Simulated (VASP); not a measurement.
# Atomic motion in the optical modes of VSe₂

VSe₂ (space group P3̄m1, No. 164). Drawn are two of the zone-centre modes. The arrows give direction and relative size of each atom's displacement. Modes computed with PBEsol+D3(BJ)+U in VASP, at the computed lattice constants.

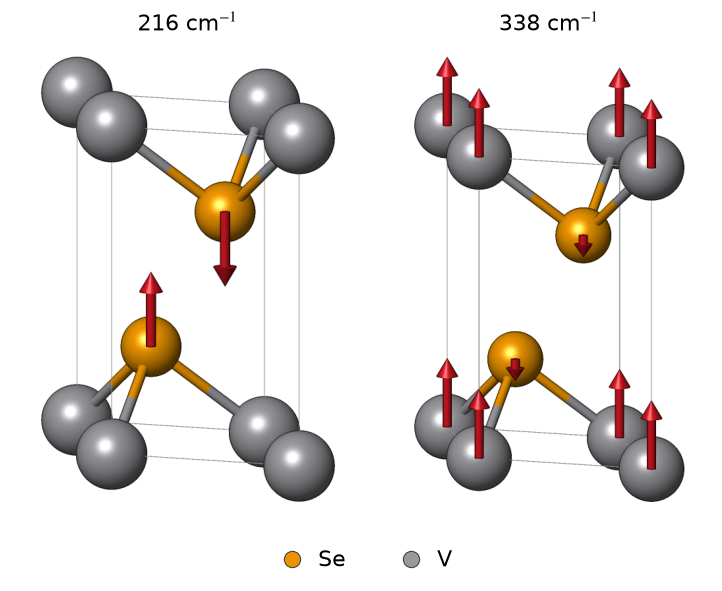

- The mode at 216 cm⁻¹: only Se atoms move.
- The mode at 338 cm⁻¹: V has 76 % of the kinetic energy.

The run is spin-polarised. Below a transition temperature real VSe₂ is distorted by a charge-density wave; this is the undistorted cell.

Run time: 6.9 min on 4 MPI ranks of Intel Xeon 6975P-C (Granite Rapids), shared host (VASP, finite displacements, PBEsol+U+D3(BJ), spin-polarised, VSe2, 3 atoms, k-mesh 12×12×6, cutoff 450 eV).
